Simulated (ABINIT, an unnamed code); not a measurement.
# A GW chain in ABINIT: SrCd2P2 (P-3m1), part 2 of 3

Aim: the G0W0 gap of SrCd2P2 (P-3m1) on LDA, step by step.

ABINIT 10.8.3; LDA and many-body steps on it, plane waves. Known limits of the many-body steps: not at the basis limit; screening runs away on this mesh; no spin-orbit coupling; coarse k mesh.

So far. Step 2 (Ground state): The gap is direct, at Γ.

## Step 3: Bands along the symmetry lines

Level of this step: DFT, LDA, plane waves, norm-conserving pseudopotentials (ABINIT).

The cheap functional maps the bands first; the places of the edges decide which points the dearer methods must see.

File run.abi:

```
acell 3*1.0 Angstrom
rprim 
  4.359522220972 0.000000000007 0.000000000000
  -2.179761110492 3.775456991721 0.000000000000
  0.000000000000 0.000000000000 7.311534070000
ntypat 3
znucl 38 48 15
natom 5
typat 1 2 2 3 3
xred 
  0.000000000000 0.000000000000 0.000000000000
  0.333333333333 0.666666666667 0.634871280000
  0.666666666667 0.333333333333 0.365128720000
  0.666666666667 0.333333333333 0.745674790000
  0.333333333333 0.666666666667 0.254325210000
pp_dirpath "pseudos"
pseudos "Sr.upf, Cd.upf, P.upf"
ecut 47
iscf -2
irdden 1
kptopt 0
nkpt 39
kpt 
  0.00000000 0.00000000 0.00000000
  0.12500000 0.00000000 0.00000000
  0.25000000 0.00000000 0.00000000
  0.37500000 0.00000000 0.00000000
  0.50000000 0.00000000 0.00000000
  0.45833333 0.08333333 0.00000000
  0.41666666 0.16666666 0.00000000
  0.37500000 0.25000000 0.00000000
  0.33333333 0.33333333 0.00000000
  0.25000000 0.25000000 0.00000000
  0.16666666 0.16666666 0.00000000
  0.08333333 0.08333333 0.00000000
  0.00000000 0.00000000 0.00000000
  0.00000000 0.00000000 0.12500000
  0.00000000 0.00000000 0.25000000
  0.00000000 0.00000000 0.37500000
  0.00000000 0.00000000 0.50000000
  0.12500000 0.00000000 0.50000000
  0.25000000 0.00000000 0.50000000
  0.37500000 0.00000000 0.50000000
  0.50000000 0.00000000 0.50000000
  0.45833333 0.08333333 0.50000000
  0.41666666 0.16666666 0.50000000
  0.37500000 0.25000000 0.50000000
  0.33333333 0.33333333 0.50000000
  0.25000000 0.25000000 0.50000000
  0.16666666 0.16666666 0.50000000
  0.08333333 0.08333333 0.50000000
  0.00000000 0.00000000 0.50000000
  0.50000000 0.00000000 0.50000000
  0.50000000 0.00000000 0.37500000
  0.50000000 0.00000000 0.25000000
  0.50000000 0.00000000 0.12500000
  0.50000000 -0.00000000 0.00000000
  0.33333333 0.33333333 0.50000000
  0.33333333 0.33333333 0.37500000
  0.33333333 0.33333333 0.25000000
  0.33333333 0.33333333 0.12500000
  0.33333333 0.33333333 0.00000000
istwfk *1
nband 37
nbdbuf 2
tolwfr 1e-08
nstep 40
prtwf 0
prtvol 0
indata_prefix "in"
outdata_prefix "out"
tmpdata_prefix "tmp"
```

Command:

```bash
OMP_NUM_THREADS=1 mpirun -n 8 abinit run.abi > log
```

Numbers of over 12 decimals in the logs are rounded to 6 here.

Output:

```text
.Version 10.8.3 of ABINIT. v10.8.2 released Aug 2026.

 Symmetries : space group P-3 m 1 (#164); Bravais hP (primitive hexag.)
[... echo of the input left out ...]
== DATASET  1 ==================================================================
-   mpi_nproc: 8, omp_nthreads: 1 (-1 if OMP is not activated)

--- !DatasetInfo
iteration_state: {dtset: 1, }
dimensions: {natom: 5, nkpt: 39, mband: 37, nsppol: 1, nspinor: 1, nspden: 1, mpw: 12546, }
cutoff_energies: {ecut:  47.0, pawecutdg:  -1.0, }
electrons: {nelect:   6.00000000E+01, charge:   0.00000000E+00, occopt:   1.00000000E+00, tsmear:   1.00000000E-02, }

 Real(R)+Recip(G) space primitive vectors, cartesian coordinates (Bohr,Bohr^-1):
 R(1)=  8.2383030  0.0000000  0.0000000  G(1)=  0.1213842  0.0700812  0.0000000
 R(2)= -4.1191515  7.1345797  0.0000000  G(2)=  0.0000000  0.1401624  0.0000000
 R(3)=  0.0000000  0.0000000 13.8167970  G(3)=  0.0000000  0.0000000  0.0723757
 Unit cell volume ucvol=  8.1210752E+02 bohr^3
 Angles (23,13,12)=  9.00000000E+01  9.00000000E+01  1.20000000E+02 degrees

 getcut: wavevector=  0.0000  0.0000  0.0000  ngfft=  54  54  90
         ecut(hartree)=     47.000   => boxcut(ratio)=   2.11067

--- Pseudopotential description ------------------------------------------------
- Sr Generated using ONCVPSP code by D. R. Hamann
- 38.00000  10.00000  180309                  znucl, zion, pspdat
12 -1012 2 -1 1812                            pspcod,pspxc,lmax,lloc,mmax
     nproj     2     2     2
  pspatm : epsatm=   12.22067766
         --- l  ekb(1:nproj) -->
             0   10.067142    1.054393
             1    7.520551    1.675795
             2    4.085003    0.971115
 pspatm: atomic psp has been read  and splines computed

- Cd Generated using ONCVPSP code by D. R. Hamann
- 48.00000  20.00000  180309                  znucl, zion, pspdat
12 -1012 2 -1 1336                            pspcod,pspxc,lmax,lloc,mmax
     nproj     2     2     2
  pspatm : epsatm=   23.37058476
         --- l  ekb(1:nproj) -->
[...]
pspatm: atomic psp has been read  and splines computed

- P Generated using ONCVPSP code by D. R. Hamann
- 15.00000   5.00000  180309                  znucl, zion, pspdat
12 -1012 2 -1 1298                            pspcod,pspxc,lmax,lloc,mmax
     nproj     2     2     2
  pspatm : epsatm=    7.03163270
         --- l  ekb(1:nproj) -->
[...]
pspatm: atomic psp has been read  and splines computed

--------------------------------------------------------------------------------

================================================================================
 prteigrs : about to open file out_EIG
 Non-SCF case, kpt    1 (  0.00000  0.00000  0.00000), residuals and eigenvalues=
  4.35E-09  2.56E-09  7.64E-09  4.15E-09  3.95E-09  5.89E-09  3.74E-09  8.48E-09
  2.34E-09  7.63E-09  1.05E-09  1.62E-09  2.06E-09  2.13E-09  4.63E-09  4.67E-09
[...]
4.7872E-01
 Non-SCF case, kpt   39 (  0.33333  0.33333  0.00000), residuals and eigenvalues=
[...]
8.7037E-02  8.7037E-02  1.1451E-01  1.7654E-01  1.7654E-01  1.8605E-01
  3.5619E-01  3.5619E-01  3.5813E-01  3.8955E-01  3.8955E-01  4.2077E-01
  5.0344E-01

--- !ResultsGS
iteration_state: {dtset: 1, }
comment   : Summary of ground state results
lattice_vectors:
- [  8.2383030,   0.0000000,   0.0000000, ]
- [ -4.1191515,   7.1345797,   0.0000000, ]
- [  0.0000000,   0.0000000,  13.8167970, ]
lattice_lengths: [   8.23830,    8.23830,   13.81680, ]
lattice_angles: [ 90.000,  90.000, 120.000, ] # degrees, (23, 13, 12)
lattice_volume:   8.1210752E+02
convergence: {deltae:  0.000E+00, res2:  0.000E+00, residm:  9.993E-09, diffor:  0.000E+00, }
etotal    :  -3.98852365E+02
entropy   :   0.00000000E+00
fermie    :   2.49746082E-01
cartesian_stress_tensor: null
pressure_GPa: null
xred      :
- [  0.0000E+00,   0.0000E+00,   0.0000E+00, Sr]
- [  3.3333E-01,   6.6667E-01,   6.3487E-01, Cd]
- [  6.6667E-01,   3.3333E-01,   3.6513E-01, Cd]
- [  6.6667E-01,   3.3333E-01,   7.4567E-01,  P]
- [  3.3333E-01,   6.6667E-01,   2.5433E-01,  P]
cartesian_forces: null
force_length_stats: {min: null, max: null, mean: null, }

 Integrated electronic density in atomic spheres:
 ------------------------------------------------
 Atom  Sphere_radius  Integrated_density
[...]
================================================================================

 ----iterations are completed or convergence reached----

 Mean square residual over all n,k,spin=   55.239E-10; max=  99.926E-10
 reduced coordinates (array xred) for    5 atoms
[...]
0.666666666667      0.333333333333      0.745674790000
       0.333333333333      0.666666666667      0.254325210000

 cartesian coordinates (angstrom) at end:
    1      0.000000     0.000000     0.000000
    2     -4e-12     2.516971     4.641883
    3      2.179761     1.258486     2.669651
    4      2.179761     1.258486     5.452027
    5     -4e-12     2.516971     1.859507
 length scales=  1.889726125908  1.889726125908  1.889726125908 bohr
              =  1.000000000000  1.000000000000  1.000000000000 angstroms
 prteigrs : about to open file out_EIG
 Eigenvalues (hartree) for nkpt=  39  k points:
 kpt#   1, nband= 37, wtk=  1.00000, kpt=  0.0000  0.0000  0.0000 (reduced coord)
[...]
kpt#   2, nband= 37, wtk=  1.00000, kpt=  0.1250  0.0000  0.0000 (reduced coord)
[...]
kpt#   3, nband= 37, wtk=  1.00000, kpt=  0.2500  0.0000  0.0000 (reduced coord)
[...]
kpt#  38, nband= 37, wtk=  1.00000, kpt=  0.3333  0.3333  0.1250 (reduced coord)
[...]
0.36231    0.39236    0.39236    0.42109    0.47872
 kpt#  39, nband= 37, wtk=  1.00000, kpt=  0.3333  0.3333  0.0000 (reduced coord)
[...]
-0.06624   -0.06624   -0.06234   -0.06016   -0.06016   -0.05342   -0.02878   -0.02878
   0.08704    0.08704    0.11451    0.17654    0.17654    0.18605    0.35619    0.35619
   0.35813    0.38955    0.38955    0.42077    0.50344

== END DATASET(S) ==============================================================
================================================================================

 -outvars: echo values of variables after computation  --------
            nband          37
             nkpt          39
          spgroup         164
 [... the other variables as echoed above ...]

 Calculation completed.
```

Numbers from this step:

- gap: 0.5089 eV
- k of the valence top: 0, 0, 0
- k of the conduction bottom: 0, 0, 0
- least direct gap: 0.5089 eV

The gap is 0.509 eV, as in the run before at this level.

The electronic bands at the labelled points (eV, zero at the top of the highest filled band):

```
    point  band 27  band 28  band 29  band 30  band 31  band 32  band 33  band 34
        Γ    -1.14    -0.11     0.00     0.00     0.51     0.72     2.35     2.86
        M    -2.49    -2.00    -1.94    -1.29     1.07     2.56     2.85     4.74
        K    -3.68    -1.99    -1.99    -1.73     2.90     2.90     2.95     3.80
        Γ    -1.14    -0.11     0.00     0.00     0.51     0.72     2.35     2.86
        A    -0.73    -0.73    -0.61    -0.61     0.67     1.60     2.96     2.96
        L    -2.34    -2.24    -0.95    -0.88     1.36     1.89     1.94     2.72
        H    -3.22    -2.43    -1.60    -1.60     2.20     2.20     4.10     4.10
        A    -0.73    -0.73    -0.61    -0.61     0.67     1.60     2.96     2.96
jump to L    -2.34    -2.24    -0.95    -0.88     1.36     1.89     1.94     2.72
        M    -2.49    -2.00    -1.94    -1.29     1.07     2.56     2.85     4.74
jump to H    -3.22    -2.43    -1.60    -1.60     2.20     2.20     4.10     4.10
        K    -3.68    -1.99    -1.99    -1.73     2.90     2.90     2.95     3.80
```

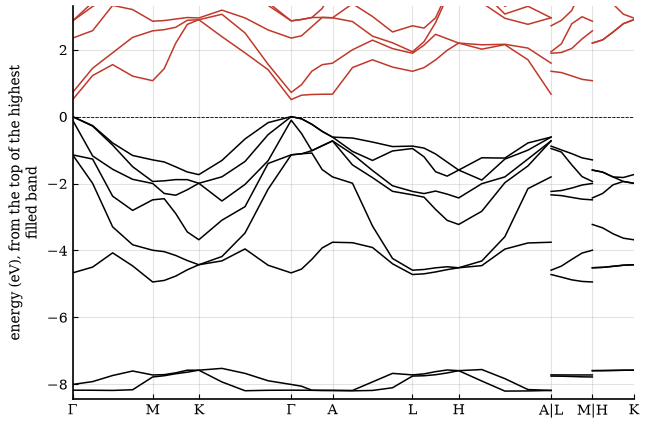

Electronic bands along the path; lines of filled and empty bands in two colours.

## Step 4: Empty states on the mesh, 3×3×2 mesh, 333 bands

The sums over transitions need many empty states on a uniform mesh; this step solves for them.

File run.abi:

```
acell 3*1.0 Angstrom
rprim 
  4.359522220972 0.000000000007 0.000000000000
  -2.179761110492 3.775456991721 0.000000000000
  0.000000000000 0.000000000000 7.311534070000
ntypat 3
znucl 38 48 15
natom 5
typat 1 2 2 3 3
xred 
  0.000000000000 0.000000000000 0.000000000000
  0.333333333333 0.666666666667 0.634871280000
  0.666666666667 0.333333333333 0.365128720000
  0.666666666667 0.333333333333 0.745674790000
  0.333333333333 0.666666666667 0.254325210000
pp_dirpath "pseudos"
pseudos "Sr.upf, Cd.upf, P.upf"
ecut 47
ngkpt 3 3 2
nshiftk 1
shiftk 0 0 0
kptopt 1
chksymbreak 0
iscf -2
irdden 1
istwfk *1
nband 333
nbdbuf 30
tolwfr 1e-09
nstep 60
prtvol 0
indata_prefix "in"
outdata_prefix "out"
tmpdata_prefix "tmp"
```

Command:

```bash
OMP_NUM_THREADS=1 mpirun -n 6 abinit run.abi > log
```

Output:

```text
.Version 10.8.3 of ABINIT. v10.8.2 released Aug 2026.

 Symmetries : space group P-3 m 1 (#164); Bravais hP (primitive hexag.)
[... echo of the input left out ...]
== DATASET  1 ==================================================================
-   mpi_nproc: 6, omp_nthreads: 1 (-1 if OMP is not activated)

--- !DatasetInfo
iteration_state: {dtset: 1, }
dimensions: {natom: 5, nkpt: 6, mband: 333, nsppol: 1, nspinor: 1, nspden: 1, mpw: 12546, }
cutoff_energies: {ecut:  47.0, pawecutdg:  -1.0, }
electrons: {nelect:   6.00000000E+01, charge:   0.00000000E+00, occopt:   1.00000000E+00, tsmear:   1.00000000E-02, }

 Real(R)+Recip(G) space primitive vectors, cartesian coordinates (Bohr,Bohr^-1):
 R(1)=  8.2383030  0.0000000  0.0000000  G(1)=  0.1213842  0.0700812  0.0000000
 R(2)= -4.1191515  7.1345797  0.0000000  G(2)=  0.0000000  0.1401624  0.0000000
 R(3)=  0.0000000  0.0000000 13.8167970  G(3)=  0.0000000  0.0000000  0.0723757
 Unit cell volume ucvol=  8.1210752E+02 bohr^3
 Angles (23,13,12)=  9.00000000E+01  9.00000000E+01  1.20000000E+02 degrees

 getcut: wavevector=  0.0000  0.0000  0.0000  ngfft=  54  54  90
         ecut(hartree)=     47.000   => boxcut(ratio)=   2.11067

--- Pseudopotential description ------------------------------------------------
- Sr Generated using ONCVPSP code by D. R. Hamann
- 38.00000  10.00000  180309                  znucl, zion, pspdat
12 -1012 2 -1 1812                            pspcod,pspxc,lmax,lloc,mmax
     nproj     2     2     2
  pspatm : epsatm=   12.22067766
         --- l  ekb(1:nproj) -->
             0   10.067142    1.054393
             1    7.520551    1.675795
             2    4.085003    0.971115
 pspatm: atomic psp has been read  and splines computed

- Cd Generated using ONCVPSP code by D. R. Hamann
- 48.00000  20.00000  180309                  znucl, zion, pspdat
12 -1012 2 -1 1336                            pspcod,pspxc,lmax,lloc,mmax
     nproj     2     2     2
  pspatm : epsatm=   23.37058476
         --- l  ekb(1:nproj) -->
[...]
pspatm: atomic psp has been read  and splines computed

- P Generated using ONCVPSP code by D. R. Hamann
- 15.00000   5.00000  180309                  znucl, zion, pspdat
12 -1012 2 -1 1298                            pspcod,pspxc,lmax,lloc,mmax
     nproj     2     2     2
  pspatm : epsatm=    7.03163270
         --- l  ekb(1:nproj) -->
[...]
pspatm: atomic psp has been read  and splines computed

--------------------------------------------------------------------------------

================================================================================
 prteigrs : about to open file out_EIG
 Non-SCF case, kpt    1 (  0.00000  0.00000  0.00000), residuals and eigenvalues=
  2.21E-10  2.98E-10  2.13E-10  3.19E-10  1.49E-10  3.37E-10  1.69E-10  4.03E-10
  3.48E-10  4.48E-10  2.21E-10  6.93E-10  5.29E-10  1.64E-10  6.17E-10  7.56E-10
  4.39E-10  9.02E-10  3.84E-10  8.89E-10  4.34E-10  1.45E-10  5.92E-10  7.71E-10
[...]
1.07E-05  4.77E-05  1.13E-05  3.33E-05  9.61E-05
 -3.5116E+00 -3.5115E+00 -2.0843E+00 -2.0841E+00 -2.0836E+00 -2.0836E+00
 -2.0834E+00 -2.0834E+00 -1.0368E+00 -3.8147E-01 -3.7507E-01 -3.7507E-01
 -1.4788E-01 -1.2817E-01 -7.4918E-02 -7.4918E-02 -7.4216E-02 -7.4216E-02
[...]
3.6840E+00  3.6840E+00  3.6869E+00  3.6884E+00  3.6955E+00  3.7019E+00
  3.7179E+00  3.7219E+00  3.7220E+00  3.7249E+00  3.7306E+00  3.7306E+00
[...]
prteigrs : prtvol=0 or 1, do not print more k-points.

--- !ResultsGS
iteration_state: {dtset: 1, }
comment   : Summary of ground state results
lattice_vectors:
- [  8.2383030,   0.0000000,   0.0000000, ]
- [ -4.1191515,   7.1345797,   0.0000000, ]
- [  0.0000000,   0.0000000,  13.8167970, ]
lattice_lengths: [   8.23830,    8.23830,   13.81680, ]
lattice_angles: [ 90.000,  90.000, 120.000, ] # degrees, (23, 13, 12)
lattice_volume:   8.1210752E+02
convergence: {deltae:  0.000E+00, res2:  0.000E+00, residm:  9.970E-10, diffor:  0.000E+00, }
etotal    :  -3.98852365E+02
entropy   :   0.00000000E+00
fermie    :   2.49746082E-01
cartesian_stress_tensor: null
pressure_GPa: null
xred      :
- [  0.0000E+00,   0.0000E+00,   0.0000E+00, Sr]
- [  3.3333E-01,   6.6667E-01,   6.3487E-01, Cd]
- [  6.6667E-01,   3.3333E-01,   3.6513E-01, Cd]
- [  6.6667E-01,   3.3333E-01,   7.4567E-01,  P]
- [  3.3333E-01,   6.6667E-01,   2.5433E-01,  P]
cartesian_forces: null
force_length_stats: {min: null, max: null, mean: null, }

 Integrated electronic density in atomic spheres:
 ------------------------------------------------
 Atom  Sphere_radius  Integrated_density
[...]
================================================================================

 ----iterations are completed or convergence reached----

 Mean square residual over all n,k,spin=   42.296E-11; max=  99.700E-11
 reduced coordinates (array xred) for    5 atoms
[...]
0.666666666667      0.333333333333      0.745674790000
       0.333333333333      0.666666666667      0.254325210000

 cartesian coordinates (angstrom) at end:
    1      0.000000     0.000000     0.000000
    2     -4e-12     2.516971     4.641883
    3      2.179761     1.258486     2.669651
    4      2.179761     1.258486     5.452027
    5     -4e-12     2.516971     1.859507
 length scales=  1.889726125908  1.889726125908  1.889726125908 bohr
              =  1.000000000000  1.000000000000  1.000000000000 angstroms
 prteigrs : about to open file out_EIG
 Eigenvalues (hartree) for nkpt=   6  k points:
 kpt#   1, nband=333, wtk=  0.05556, kpt=  0.0000  0.0000  0.0000 (reduced coord)
[...]
3.61736    3.62027    3.62027    3.62387    3.63691    3.63691    3.68397    3.68397
   3.68695    3.68843    3.69550    3.70186    3.71792    3.72192    3.72200    3.72491
   3.73056    3.73058    3.77042    3.77205    3.77314
 prteigrs : prtvol=0 or 1, do not print more k-points.

== END DATASET(S) ==============================================================
================================================================================

 -outvars: echo values of variables after computation  --------
            nband         333
             nkpt           6
          spgroup         164
 [... the other variables as echoed above ...]

 Calculation completed.
```

This step gave:

```
gap                                                           : 0.5089 eV
k of the valence top                                          : 0, 0, 0
k of the conduction bottom                                    : 0, 0, 0
least direct gap                                              : 0.5089 eV
k points computed                                             : 6
lowest point of the top converged band, above the valence top : 88.0857 eV
```

On this mesh the gap is 0.509 eV.

## Step 5: Screening, 3×3×2 mesh, 303 bands, screening to 217.7 eV

The RPA dielectric matrix is built and inverted for each q.

This step: RPA screening on LDA, plane waves, norm-conserving pseudopotentials.

Changes to run.abi since step 4:

```diff
@@ -23,10 +23,11 @@
 chksymbreak 0
-iscf -2
-irdden 1
 istwfk *1
-nband 333
-nbdbuf 30
-tolwfr 1e-09
-nstep 60
-prtvol 0
+occopt 1
+irdwfk 1
+optdriver 3
+nband 303
+ecuteps 8
+inclvkb 2
+awtr 1
+symchi 1
 indata_prefix "in"
```

Command:

```bash
OMP_NUM_THREADS=1 mpirun -n 8 abinit run.abi > log
```

Output:

```text
.Version 10.8.3 of ABINIT. v10.8.2 released Aug 2026.

 Symmetries : space group P-3 m 1 (#164); Bravais hP (primitive hexag.)
[... echo of the input left out ...]
== DATASET  1 ==================================================================
-   mpi_nproc: 8, omp_nthreads: 1 (-1 if OMP is not activated)

--- !DatasetInfo
iteration_state: {dtset: 1, }
dimensions: {natom: 5, nkpt: 6, mband: 303, nsppol: 1, nspinor: 1, nspden: 1, mpw: 12546, }
cutoff_energies: {ecut:  47.0, pawecutdg:  -1.0, }
electrons: {nelect:   6.00000000E+01, charge:   0.00000000E+00, occopt:   1.00000000E+00, tsmear:   1.00000000E-02, }

 SCREENING: Calculation of the susceptibility and dielectric matrices

 Based on a program developped by R.W. Godby, V. Olevano, G. Onida, and L. Reining.
 Incorporated in ABINIT by V. Olevano, G.-M. Rignanese, and M. Torrent.
.Using double precision arithmetic ; gwpc =  8

[... cell and pseudopotentials left out ...]
--------------------------------------------------------------------------------

 ==== K-mesh for the wavefunctions ====
 Number of points in the irreducible wedge :     6
[... list of points left out ...]
 Together with 12 symmetry operations and time-reversal symmetry
 yields    18 points in the full Brillouin Zone.

 ==== Q-mesh for the screening function ====
 Number of points in the irreducible wedge :     6
[... list of points left out ...]
 Together with 12 symmetry operations and time-reversal symmetry
 yields    18 points in the full Brillouin Zone.

 setmesh: FFT mesh size selected  =    32x   32x   64
          total number of points  =        65536

 vcoul_init : cutoff-mode = AUXILIARY_FUNCTION
 q-points for optical limit:   1
     1)      0.000010    0.000020    0.000030

- screening: taking advantage of time-reversal symmetry
- Maximum band index for partially occupied states nbvw = 30
- Remaining bands to be divided among processors   nbcw = 273
- Number of bands treated by each node ~34

 Number of electrons calculated from density =   60.0000; Expected =   60.0000
 average of density, n =  0.073882
 r_s =    1.4784
 omega_plasma =   26.2195 [eV]

 calculating chi0 at frequencies [eV] :
  1    0.000000E+00    0.000000E+00
  2    0.000000E+00    2.621950E+01

--------------------------------------------------------------------------------
  q-point number  1        q = ( 0.000000, 0.000000, 0.000000) [r.l.u.]
--------------------------------------------------------------------------------
[... chi0 elements left out ...]
 For q-point:  0.000010 0.000020 0.000030
  dielectric constant =  96.4041
  dielectric constant without local fields = 104.1596

  Average fulfillment of the sum rule on Im[epsilon] for q-point    1 :     75.30  [%]
[... wings left out ...]
  q-point number  2        q = ( 0.333333, 0.000000, 0.000000) [r.l.u.]
--------------------------------------------------------------------------------
[... chi0 elements left out ...]
  Average fulfillment of the sum rule on Im[epsilon] for q-point    2 :     78.39  [%]

 [... 4 further q-points ...]
```

This step gave:

* ε∞ with local fields, on this mesh, along the program's q direction: 96.40
* the same without local fields: 104.2
* plasma frequency: 26.22 eV
* plane waves in the screening matrix: 881

Local fields lower ε∞ by 7 %. The value itself is an artefact of the mesh, where one narrow direct gap carries too much weight.

[end of part 2 of 3]

[Paths, hosts, dates, memory and timing lines, banners, echoed tables and standing remarks are left out of the program output.]

[Logs are printed without paths, hosts, clocks, repeated set-up lines and the standing remarks that a program may print on its own settings, such as how far it seeks lower states.]

[Runs of the session that timed out or met a known fault of the program may be left out.]

[Hosts, paths, dates, database ids (printed as entryN), source tags and the programs' standing remarks are cut or masked in the printed files.]

[G0W0 gaps are taken among the corrected bands and points alone; a level outside them can change the order at an edge.]

[Where the unnamed code stands beside ABINIT at settings called matched, ABINIT's density can come from a denser mesh and the files from another edition; pairs whose starting gaps differed by over 0.03 eV were left out, so agreement reads better than it is.]
